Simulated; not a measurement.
# Muon sites in BaWO4

Aim: the sites at which an implanted muon comes to rest in BaWO4, and what a muon-spin experiment would see there. The muon is a hydrogen atom in the runs.

Calculated with an electronic-structure code; DFT, PBE, plane-wave PAW, PAW set soft_2, spin-polarised where the cell is neutral, scalar-relativistic.

## (1) Starting point

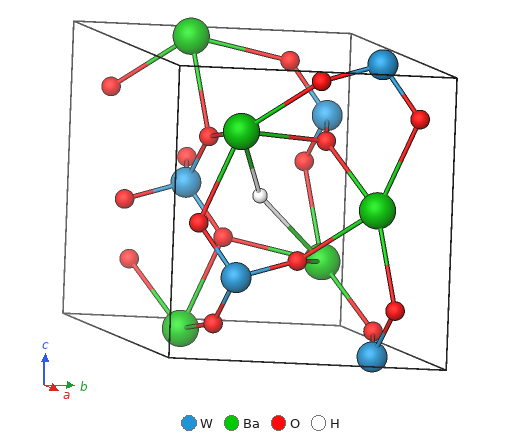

The starting structure, seen slightly off an axis (tungsten blue, barium green, oxygen red, hydrogen white). Some periodic images of atoms are drawn too.

The cell holds 25 atoms: 4 W, 4 Ba, 16 O and 1 H. Cell: a = 7.525 Å, b = 7.525 Å, c = 8.014 Å, α = 90.0°, β = 90.0°, γ = 64.3°. It derives from BaWO4. Nearest the centre at fractional (0.224, 0.682, 0.746): H25 at 0.00 Å, O20 at 2.17 Å, O10 at 2.19 Å, O14 at 2.27 Å, O24 at 2.36 Å, O16 at 2.39 Å, W4 at 2.59 Å, O22 at 2.69 Å. The cell carries charge +1.

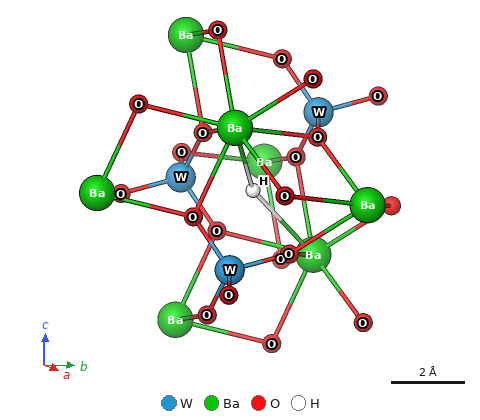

The atoms within 5 Å of the centre.

## (2) Start at (0.224, 0.682, 0.746), cell charge +1

The muon is put into a void, 2.17 Å from the nearest atom. The cell has one electron fewer, as for a bare positive muon.

Contents of input.yaml:

```yaml
crystal:
  lattice:
    - [-2.8333659, 2.8333659, 6.36926687]
    - [2.8333659, -2.8333659, 6.36926687]
    - [5.66673181, 5.66673181, 0.0]
  atoms:
    - { symbol: W, position: [0.0, 0.0, 0.0] }
    - { symbol: W, position: [0.5, 0.5, 0.5] }
    - { symbol: W, position: [0.5, 0.0, 0.25] }
    - { symbol: W, position: [0.0, 0.5, 0.75] }
    - { symbol: Ba, position: [0.5, 0.5, 0.0] }
    - { symbol: Ba, position: [0.0, 0.0, 0.5] }
    - { symbol: Ba, position: [0.0, 0.5, 0.25] }
    - { symbol: Ba, position: [0.5, 0.0, 0.75] }
    - { symbol: O, position: [0.525975205, 0.131228115, 0.071880025] }
    - { symbol: O, position: [0.025975205, 0.631228115, 0.571880025] }
    - { symbol: O, position: [0.599518315, 0.743278365, 0.197373545] }
    - { symbol: O, position: [0.099518315, 0.243278365, 0.697373545] }
    - { symbol: O, position: [0.900481685, 0.256721635, 0.052626455] }
    - { symbol: O, position: [0.400481685, 0.756721635, 0.552626455] }
    - { symbol: O, position: [0.756721635, 0.400481685, 0.447373545] }
    - { symbol: O, position: [0.256721635, 0.900481685, 0.947373545] }
    - { symbol: O, position: [0.243278365, 0.099518315, 0.302626455] }
    - { symbol: O, position: [0.743278365, 0.599518315, 0.802626455] }
    - { symbol: O, position: [0.631228115, 0.025975205, 0.428119975] }
    - { symbol: O, position: [0.131228115, 0.525975205, 0.928119975] }
    - { symbol: O, position: [0.368771885, 0.474024795, 0.321880025] }
    - { symbol: O, position: [0.868771885, 0.974024795, 0.821880025] }
    - { symbol: O, position: [0.974024795, 0.868771885, 0.178119975] }
    - { symbol: O, position: [0.474024795, 0.368771885, 0.678119975] }
    - { symbol: H, position: [0.22394, 0.68201, 0.74619] }
total_charge: 1
kpoints:
  mp_grid: { grid: [2, 2, 2] }
scf:
  lower_state_search: "off"
  occupations: { method: fermi_dirac, width: 0.02 }
hamiltonian:
  xc: pbe
output:
  efg:
    contact_densities: true
    quadrupole_moments_barn: { Ba: 0.236, O: -0.02558 }
  forces: true
# [... lines on directions and stored grids left out ...]
relax:
  f_tol: 0.03
  max_steps: 35
```

Launch:

```console
> dft run input.yaml --threads 2 --pin off --max-ram 5120MiB --backend cpu --events-out ev --progress --plain --runs-dir out
```

Numbers of over 12 decimals in the logs are rounded to 6 here.

Output:

```text
Ba, W: output.efg is read without spin–orbit coupling, which moves field gradients at and beside such atoms by some per cent and up to a factor of two; PAW files take it under magnetization.noncollinear and magnetization.spin_orbit
Engine: dft, aarch64-unknown-linux-gnu
Pseudopotentials: kind: paw
Pseudopotential: W, paw, valence charge 14, recommended cutoff 420 eV (normal), W.paw
Pseudopotential: Ba, paw, valence charge 10, recommended cutoff 420 eV (normal), Ba.paw
Pseudopotential: O, paw, valence charge 6, recommended cutoff 420 eV (normal), O.paw
Pseudopotential: H, paw, valence charge 1, recommended cutoff 420 eV (normal), H.paw
Functional definition: PBE
  parameter kappa = 0.804
  parameter beta = 0.066725
  exchange = pbe_x(kappa = kappa, mu = beta*pi^2/3)
  correlation = pbe_c(beta = beta)
Crystal: 25 atoms, lattice volume = 409.058 Å³
Basis set: ecut = 420 eV, 8031 PW (Γ), exchange–correlation on 108×108×108 points (8 copies of the dense FFT grid, shifted against one another)
Bands: 121, of which v1, the nominal top of the filled ones, is band 96 counted from 1 (95 counted from 0)
Symmetry: 1 space group operations
Space group: P1 (ITA 1), of the structure as read, at distance tolerance 7.4e-5 Å
k-points: 8
Non-local potential: W, projectors of the file, l = 0: 3, l = 1: 2, l = 2: 2, l = 3: 1
Non-local potential: Ba, projectors of the file, l = 0: 3, l = 1: 2, l = 2: 2, l = 3: 2
Non-local potential: O, projectors of the file, l = 0: 2, l = 1: 2, l = 2: 1
Non-local potential: H, projectors of the file, l = 0: 2, l = 1: 1
PAW form: soft (Blöchl's): semilocal exchange-correlation on the pseudo side does not see the compensation charge
PAW one-centre angular grid: W, 590 points (default); XC on 64 Gauss nodes
PAW one-centre angular grid: Ba, 194 points (default); XC on 64 Gauss nodes
PAW one-centre angular grid: O, 110 points (default); XC on 64 Gauss nodes
PAW one-centre angular grid: H, 110 points (default); XC on 64 Gauss nodes
Initial density: superposition of atomic densities (neutral atoms scaled as one to the charged cell's electrons: chi_scale 0, normalization atom), corrected by the library's trained network
Initial wavefunctions: pseudopotential atomic-orbital guess
Functional: x = pbe(κ = 0.804, μ = 0.219515), c = pbe(β = 0.066725)
SCF iter   1: F=—  HF=-74462.615969 eV  |F-HF|=—  |Δ(HF+E_count)|=         —  Δρ=2.15e-2  dr2=3.76e0  ethr=1.77e-3  ⟨swp⟩=6.0  Hψ=4066  notcnv=0  defer=16
preconditioner: auto → Resta (q_TF=auto, 2.405 Å⁻¹)  ε∞=4.5  [insulator: Δε(μ)=2.699 eV  Ē_g=12.085 eV  σ=0.020 eV  W_gap=1.00  n_scr=88 (ndim 8)  ℏωp=22.6 eV  f_vac=0.054  D(μ)=0.00/eV (n_scr^D=0)  ε∞_Penn≈4.5]
[...]
--- Forces (eV/Å), atoms counted from 1 ---
  atom   1  W      0.00087152    -0.00085816    -0.00357892
  atom   2  W     -0.00336211     0.00165068     0.00206208
  atom   3  W     -0.00193304     0.00045154     0.00015707
  atom   4  W     -0.00809347     0.00445093     0.01775994
  atom   5  Ba     0.00227409     0.00000948     0.00032129
  atom   6  Ba     0.00161616    -0.00151638     0.00476095
  atom   7  Ba    -0.00061760    -0.00112639    -0.00117510
  atom   8  Ba    -0.00041008     0.00071838    -0.00316307
[...]
atom  22  O      0.00159894     0.00128900     0.00352499
  atom  23  O      0.00065232    -0.00095149    -0.00050838
  atom  24  O      0.00069627     0.00674669    -0.00657535
  atom  25  H      0.00150646    -0.00681952    -0.01281895
  max |Σ_I F_I| component: 3.69e-5 eV/Å
--- PAW observables at the nuclei: V_zz in 10²¹ V/m², potentials from the cell's mean, atoms counted from 1 ---
[...]
atom  24  O  V_zz =    +1.758843   η = 0.1843   by run symmetry: allowed   C_q = -1.0879 MHz
            electrostatic potential = -624.103758 V   contact ρ = 2158.802184 e/Å³
  atom  25  H  V_zz =    +3.105924   η = 0.0472   by run symmetry: allowed
            electrostatic potential = -40.246965 V   contact ρ = 2.798287 e/Å³
--- Band table (eV; the first three rows and the last of 8) ---
  k-point 0: bands = [... 92 lower, 5.7315, 5.8406, 5.9271, 5.9383, 9.8477, 10.2800, 10.6254, 10.8559, ... 21 higher]
  k-point 1: bands = [... 92 lower, 5.6935, 5.7277, 5.8888, 5.9037, 9.8747, 10.2737, 10.6991, 10.9644, ... 21 higher]
  k-point 2: bands = [... 92 lower, 5.6888, 5.7967, 5.8633, 5.9193, 9.9137, 10.2775, 10.7064, 10.9428, ... 21 higher]
  k-point 7: bands = [... 92 lower, 5.7555, 5.8008, 5.8835, 5.9323, 9.8743, 10.2281, 10.6865, 10.8710, ... 21 higher]
--- Relaxed structure (18 steps of the walk, 18 accepted, 0 SCFs on fresh bases) ---
  F+E_penalty+E_count = -74464.89228009 eV   max|allowed force component| = 1.776e-2 eV/Å
  atoms:
    - { symbol: W, position: [0.00430614, -0.00145491, 0.000835361] }
    - { symbol: W, position: [0.506460, 0.503005, 0.506761] }
    - { symbol: W, position: [0.500634, 2.7467746316289787e-5, 0.253889] }
    - { symbol: W, position: [0.000463695, 0.497191, 0.762126] }
    - { symbol: Ba, position: [0.505601, 0.496880, 0.00966483] }
    - { symbol: Ba, position: [-0.020610, 0.034846, 0.487860] }
    - { symbol: Ba, position: [0.00188894, 0.504743, 0.250688] }
    - { symbol: Ba, position: [0.500750, 0.0010569, 0.755843] }
    - { symbol: O, position: [0.532051, 0.126923, 0.074645] }
    - { symbol: O, position: [0.049179, 0.636876, 0.582229] }
    - { symbol: O, position: [0.592777, 0.742389, 0.205859] }
    - { symbol: O, position: [0.094914, 0.246073, 0.705277] }
    - { symbol: O, position: [0.902226, 0.256656, 0.055012] }
    - { symbol: O, position: [0.361071, 0.754433, 0.572664] }
    - { symbol: O, position: [0.764139, 0.433002, 0.466366] }
    - { symbol: O, position: [0.261147, 0.900505, 0.950966] }
[...]
- { symbol: O, position: [0.388152, 0.460969, 0.328042] }
    - { symbol: O, position: [0.879414, 0.963338, 0.821491] }
    - { symbol: O, position: [0.982993, 0.864150, 0.179046] }
    - { symbol: O, position: [0.489100, 0.358927, 0.678059] }
    - { symbol: H, position: [0.163020, 0.667115, 0.607555] }
[key lines of the parts left out:]
SCF converged after 4 iterations
Free energy (F): -74464.892280 eV
Fermi energy:    7.902422 eV
```

Run time: 3.6 min. Hardware: 2 threads of Arm Neoverse V2, shared host; peak memory 1.1 GiB; 7 min of CPU time.

The steps of the relaxation:

```tsv
step	energy less that of the first step (eV)	largest force component (eV/Å)
1	0.0000	1.4618
2	-0.4471	1.0768
3	-0.7562	0.8792
4	-1.1559	1.7131
5	-1.9987	2.9397
6	-2.5596	3.3365
7	-3.1119	1.3535
8	-3.2992	0.4749
9	-3.3355	0.3866
10	-3.3483	0.2061
11	-3.3530	0.1208
12	-3.3594	0.0940
13	-3.3624	0.0453
14	-3.3647	0.0604
15	-3.3653	0.0387
16	-3.3655	0.0853
17	-3.3657	0.0177
18	-3.3657	0.0178
```

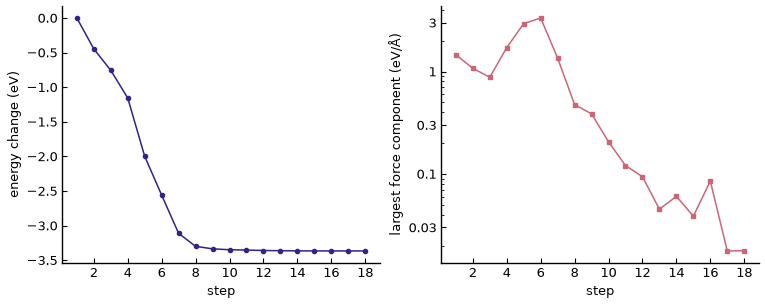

Energy and largest force along the relaxation.

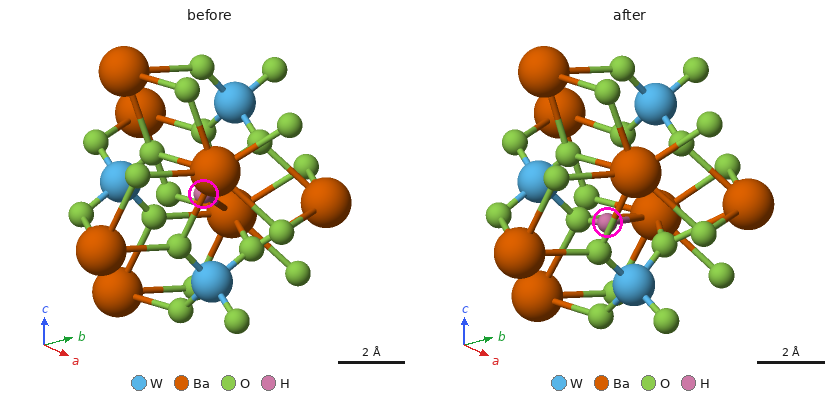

Before and after: the atoms that start within 5 Å of the centre. H25, which moves most, is ringed if it is among them.

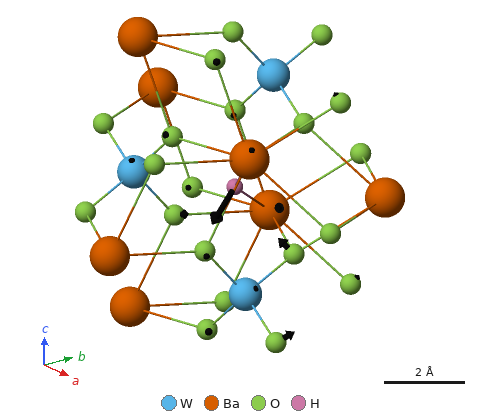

Displacements in the relaxation near the centre, scaled; the longest in the cell stands for 1.23 Å.

The atoms that moved most (Å):

```tsv
atom	dx	dy	dz	length
H25	-0.655	-0.916	-0.483	1.225
O14	0.219	0.008	-0.266	0.344
O15	0.179	0.036	0.254	0.313
Ba6	0.088	-0.226	0.091	0.259
O10	0.009	0.108	0.184	0.214
O21	-0.057	0.127	0.040	0.145
O20	-0.009	0.111	-0.074	0.134
O24	-0.071	0.070	0.033	0.105
```

Final coordinates:

```cif
data_structure
_symmetry_space_group_name_H-M 'P 1'
_symmetry_Int_Tables_number 1
_cell_length_a 7.5249
_cell_length_b 7.5249
_cell_length_c 8.0140
_cell_angle_alpha 90.000
_cell_angle_beta 90.000
_cell_angle_gamma 64.349
_cell_volume 409.06
loop_
_atom_site_label
_atom_site_type_symbol
_atom_site_fract_x
_atom_site_fract_y
_atom_site_fract_z
_atom_site_occupancy
W1 W 0.00431 0.99855 0.00084 1
W2 W 0.50646 0.50300 0.50676 1
W3 W 0.50063 0.00003 0.25389 1
W4 W 0.00046 0.49719 0.76213 1
Ba5 Ba 0.50560 0.49688 0.00966 1
Ba6 Ba 0.97939 0.03485 0.48786 1
Ba7 Ba 0.00189 0.50474 0.25069 1
Ba8 Ba 0.50075 0.00106 0.75584 1
O9 O 0.53205 0.12692 0.07465 1
O10 O 0.04918 0.63688 0.58223 1
O11 O 0.59278 0.74239 0.20586 1
O12 O 0.09491 0.24607 0.70528 1
O13 O 0.90223 0.25666 0.05501 1
O14 O 0.36107 0.75443 0.57266 1
O15 O 0.76414 0.43300 0.46637 1
O16 O 0.26115 0.90050 0.95097 1
O17 O 0.24448 0.10759 0.31113 1
O18 O 0.74595 0.60169 0.81061 1
O19 O 0.63777 0.01556 0.43246 1
O20 O 0.13606 0.50951 0.93711 1
O21 O 0.38815 0.46097 0.32804 1
O22 O 0.87941 0.96334 0.82149 1
O23 O 0.98299 0.86415 0.17905 1
O24 O 0.48910 0.35893 0.67806 1
H25 H 0.16302 0.66712 0.60756 1
```

Nearest to the muon at the end: O 1.00 Å, O 1.89 Å, W 2.45 Å, W 2.47 Å, O 2.61 Å, Ba 2.68 Å. The second moment of the nuclear dipoles gives a zero-field width Δ of 0.019 μs⁻¹, carried by rare isotopes, so the decay isn't the Gaussian Kubo-Toyabe form.

## (3) Start at (0.224, 0.682, 0.746), neutral cell

The muon is put into a void, 2.17 Å from the nearest atom. The cell keeps the electron, as for muonium.

Changes to input.yaml since step 2:

```diff
@@ -30,4 +30,5 @@
     - { symbol: O, position: [0.474024795, 0.368771885, 0.678119975] }
-    - { symbol: H, position: [0.22394, 0.68201, 0.74619] }
-total_charge: 1
+    - { symbol: H, position: [0.22394, 0.68201, 0.74619], spin: 0.8 }
+magnetization:
+  spin_polarized: true
 kpoints:
```

Output:

```text
[...]
Crystal: 25 atoms, lattice volume = 409.058 Å³
Basis set: ecut = 420 eV, 8031 PW (Γ), exchange–correlation on 108×108×108 points (8 copies of the dense FFT grid, shifted against one another)
Bands: 122, of which v1, the nominal top of the filled ones, is band 97 counted from 1 (96 counted from 0)
Symmetry: 1 space group operations
[...]
k-points: 8
[...]
Starting moments: Σ|m| = 0.8 μB on 1 of 25 sites
[...]
SCF iter   1: F=—  HF=-74470.695393 eV  |F-HF|=—  |Δ(HF+E_count)|=         —  Δρ=4.20e-2 (↑4.20e-2 ↓4.09e-2)  dr2=6.15e1  dr2_m=2.93e-2  M=1.000 μB ∫|m|=1.009 μB  β_m=1.00  ethr=3.10e-3  ⟨swp⟩=9.2  Hψ=10127  notcnv=0  defer=71
[...]
spin=Collinear: Resta preconditioning applied to the charge; magnetization (m = ρ↑ − ρ↓) channel mixes plain (no charge-response kernel on spin).
[...]
- { symbol: W, position: [-0.00431782, 0.494007, 0.749846] }
    - { symbol: Ba, position: [0.496383, 0.500148, 0.00113767] }
    - { symbol: Ba, position: [0.00182784, -0.00527262, 0.498566] }
    - { symbol: Ba, position: [-0.000260864, 0.498143, 0.249854] }
    - { symbol: Ba, position: [0.501251, -0.000449937, 0.749862] }
    - { symbol: O, position: [0.524976, 0.130838, 0.072551] }
    - { symbol: O, position: [0.018646, 0.626775, 0.571294] }
    - { symbol: O, position: [0.600785, 0.741235, 0.195038] }
    - { symbol: O, position: [0.096731, 0.237244, 0.696696] }
    - { symbol: O, position: [0.892627, 0.259957, 0.057811] }
    - { symbol: O, position: [0.413390, 0.754912, 0.543327] }
    - { symbol: O, position: [0.761589, 0.390944, 0.441881] }
    - { symbol: O, position: [0.256593, 0.911728, 0.956358] }
[...]
- { symbol: O, position: [0.368353, 0.473970, 0.321466] }
    - { symbol: O, position: [0.869286, 0.975960, 0.823631] }
    - { symbol: O, position: [0.975618, 0.866744, 0.178225] }
    - { symbol: O, position: [0.477614, 0.367566, 0.676046] }
    - { symbol: H, position: [0.227034, 0.724998, 0.749804] }
[key lines of the parts left out:]
SCF converged after 7 iterations
Magnetization: 1.0000 μB (97.0000 up, 96.0000 down)
Free energy (F): -74454.654157 eV
Fermi energy:    8.277220 eV
```

It took 2.8 min on 2 threads; peak memory 1.3 GiB.

Step by step:

```tsv
step	energy less that of the first step (eV)	largest force component (eV/Å)
1	0.0000	0.3106
2	-0.0573	0.1927
3	-0.0981	0.0932
4	-0.1032	0.0707
5	-0.1071	0.0421
6	-0.1080	0.0116
```

The atoms that moved most (Å):

```tsv
atom	dx	dy	dz	length
H25	0.134	-0.093	0.294	0.335
O14	-0.094	-0.011	0.071	0.118
O16	0.083	0.019	0.071	0.111
O20	-0.016	0.019	-0.075	0.079
O15	-0.072	0.010	-0.030	0.078
O10	0.005	-0.011	-0.075	0.076
O13	0.061	-0.002	-0.029	0.068
W4	-0.006	0.004	-0.066	0.066
```

Final coordinates:

```xyz
25
Lattice="-2.8334 2.8334 6.3693 2.8334 -2.8334 6.3693 5.6667 5.6667 0.0000" Properties=species:S:1:pos:R:3 pbc="T T T"
W     0.0324    0.0005    0.0126
W     2.7898    2.8406    6.3815
W    -0.0055    2.8372    3.1676
W     5.6611    2.8372    3.1190
Ba    0.0171   -0.0042    6.3472
Ba    2.8051    2.8454   -0.0219
Ba    2.8280    0.0037    3.1711
Ba    2.8278    5.6708    3.1897
O    -0.7056    1.5279    4.1771
O     4.9604    1.5143    4.1109
O     1.5032    0.7073    8.5477
O     4.3461    3.5499    2.1272
O    -1.4650    2.1202    7.3411
O     4.0465    2.1112    7.4412
O     1.4538    3.5542    7.3408
O     7.2757    3.5632    7.4413
O     1.3193    2.1336    2.1788
O     4.1424    4.9581    8.4960
O     0.6944    4.1469    4.1768
O     6.3623    4.1600    4.1106
O     2.1209    1.5224    5.3650
O     4.9695    4.3651   11.7529
O     0.7015    1.3184   11.7345
O     3.5192    4.1428    5.3832
H     5.6599    2.8380    6.0637
```

Nearest to the muon at the end: O 2.24 Å, O 2.24 Å, O 2.46 Å, O 2.46 Å, O 2.60 Å, O 2.60 Å. The cell keeps 1.00 μB; muon coupling A_iso 4303 MHz.

## (4) Start at (0.555, 0.002, 0.124), cell charge +1

The muon is put 0.99 Å from its nearest atom, a rough guess at a bonding site. The cell has one electron fewer, as for a bare positive muon.

Changes to input.yaml since step 3:

```diff
@@ -30,5 +30,4 @@
     - { symbol: O, position: [0.474024795, 0.368771885, 0.678119975] }
-    - { symbol: H, position: [0.22394, 0.68201, 0.74619], spin: 0.8 }
-magnetization:
-  spin_polarized: true
+    - { symbol: H, position: [0.55521, 0.00162, 0.1239] }
+total_charge: 1
 kpoints:
@@ -45,3 +44,2 @@
   forces: true
-# [... lines on directions and stored grids left out ...]
 relax:
```

Output:

```text
[...]
Crystal: 25 atoms, lattice volume = 409.058 Å³
Basis set: ecut = 420 eV, 8031 PW (Γ), exchange–correlation on 108×108×108 points (8 copies of the dense FFT grid, shifted against one another)
Bands: 121, of which v1, the nominal top of the filled ones, is band 96 counted from 1 (95 counted from 0)
Symmetry: 1 space group operations
[...]
k-points: 8
[...]
SCF iter   1: F=—  HF=-74454.153936 eV  |F-HF|=—  |Δ(HF+E_count)|=         —  Δρ=1.44e-2  dr2=1.14e0  ethr=1.77e-3  ⟨swp⟩=6.0  Hψ=4200  notcnv=0  defer=21
[...]
SCF iter   8: F=-74453.779055 eV  HF=-74453.779047 eV  |F-HF|=8.59e-6  |Δ(HF+E_count)|=   4.59e-5  Δρ=5.53e-5  dr2=1.13e-5  ethr=1.17e-8  ⟨swp⟩=4.1  Hψ=4027  notcnv=0
SCF 1 converged in 8 iterations: F = -74453.779055 eV  dr2 = 1.13e-5
[...]
- { symbol: W, position: [0.498334, -0.00562966, 0.249648] }
    - { symbol: W, position: [-0.00932993, 0.504630, 0.762638] }
    - { symbol: Ba, position: [0.491844, 0.504088, -0.0056412] }
    - { symbol: Ba, position: [-0.010690, 0.0039326, 0.519233] }
    - { symbol: Ba, position: [-0.00406606, 0.506643, 0.264822] }
    - { symbol: Ba, position: [0.477795, -0.00761482, 0.726726] }
    - { symbol: O, position: [0.535446, 0.117980, 0.054972] }
    - { symbol: O, position: [0.017891, 0.638268, 0.586628] }
    - { symbol: O, position: [0.590183, 0.741536, 0.201627] }
    - { symbol: O, position: [0.087554, 0.248157, 0.706255] }
    - { symbol: O, position: [0.907309, 0.261570, 0.069696] }
    - { symbol: O, position: [0.384796, 0.746098, 0.545075] }
    - { symbol: O, position: [0.750717, 0.398274, 0.449491] }
    - { symbol: O, position: [0.255906, 0.900938, 0.945438] }
[...]
- { symbol: O, position: [0.376412, 0.440697, 0.317540] }
    - { symbol: O, position: [0.839018, 0.987842, 0.864098] }
    - { symbol: O, position: [0.987257, 0.875302, 0.200359] }
    - { symbol: O, position: [0.476092, 0.353608, 0.677138] }
    - { symbol: H, position: [0.664875, 0.052908, -0.012171] }
[key lines of the parts left out:]
SCF converged after 7 iterations
Free energy (F): -74465.111017 eV
Fermi energy:    8.014246 eV
```

The job ended after 2.3 min (2 threads; peak memory 1.1 GiB; 4.3 min of CPU time).

Relaxation path:

```tsv
step	energy less that of the first step (eV)	largest force component (eV/Å)
1	0.0000	32.6570
2	-7.2016	10.5929
3	-9.2581	4.7748
4	-10.1398	2.0579
5	-10.5430	1.5931
6	-10.7814	1.2946
7	-11.0219	0.9993
8	-11.1772	0.7475
9	-11.2521	0.5603
10	-11.3143	0.2561
11	-11.3271	0.1869
12	-11.3315	0.0658
13	-11.3320	0.0239
```

The atoms that moved most (Å):

```tsv
atom	dx	dy	dz	length
H25	-0.936	-0.606	1.025	1.515
O22	0.363	0.116	-0.102	0.394
Ba8	-0.091	-0.173	-0.190	0.273
O21	-0.141	0.091	-0.164	0.234
O23	0.107	0.145	0.126	0.220
O14	-0.028	-0.057	-0.168	0.179
W1	0.110	0.114	0.075	0.176
Ba6	0.150	0.068	-0.043	0.170
```

Nearest to the muon at the end: O 1.03 Å, O 1.54 Å, W 2.45 Å, W 2.58 Å, Ba 2.67 Å, O 2.79 Å. The second moment of the nuclear dipoles gives a zero-field width Δ of 0.019 μs⁻¹, carried by rare isotopes, so the decay isn't the Gaussian Kubo-Toyabe form.

(Continued in part 2 of 2.)

[Logs are printed without paths, hosts, clocks, repeated set-up lines and the standing remarks that a program may print on its own settings, such as how far it seeks lower states.]

[Hosts, paths, dates, database ids (printed as entryN), source tags and the programs' standing remarks are cut or masked in the printed files.]
